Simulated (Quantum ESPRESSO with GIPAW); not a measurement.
# SrClF: ¹⁹F shift tensor and powder pattern

SrClF in the tetragonal space group P4/nmm. The magnetic shielding tensors come from a GIPAW calculation (PBEsol, Quantum ESPRESSO), with the atoms as given. Shifts (zero: CFCl₃) follow from the shieldings by a line fitted to 14 measured values of other solids, which scatter about it by 7.1 ppm. The plot shows what the F site would give in a powder that doesn't spin, from the shielding tensor alone; couplings to other nuclei are left out, and 0.55 ppm of broadening is added. The tensor is scaled by the slope of the line, as the shift is.

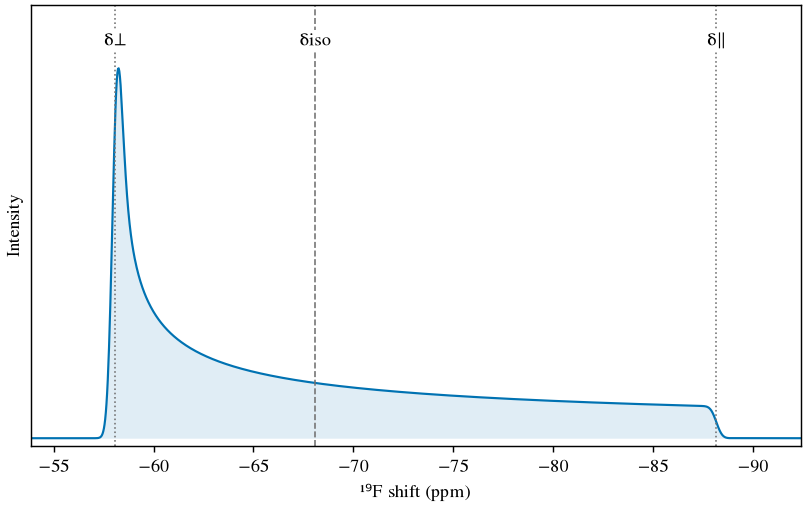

Each F atom has four Sr at 2.49 Å. Two of the three principal shifts coincide, so the pattern has one high edge at δ⊥ = −58.1 ppm, where the field lies across the unique axis, and runs out at δ∥ = −88.2 ppm, where it lies along it. Far more crystallites have the axis across the field than along it, which is why the edge at δ⊥ is the high one. The span is 30.1 ppm. Fast spinning at the magic angle would gather all this into one line at the mean, −68.1 ppm.

Wall times in the study that this comes from, which may hold more runs than are used here (PBEsol, SrClF, 6 atoms, k-mesh 4×4×3, cutoff 55 Ry), all on 2 MPI ranks of Arm Neoverse V2, shared host:

| program | run | wall time |
| --- | --- | --- |
| Quantum ESPRESSO's pw.x | SCF | 30 s |
| Quantum ESPRESSO's gipaw.x | NMR shieldings | 5.1 min |

Each time is that of one step. Some steps read the files of earlier runs, which need not all be listed here.

[This study's Quantum ESPRESSO runs used a patched development version (8.0dev).]
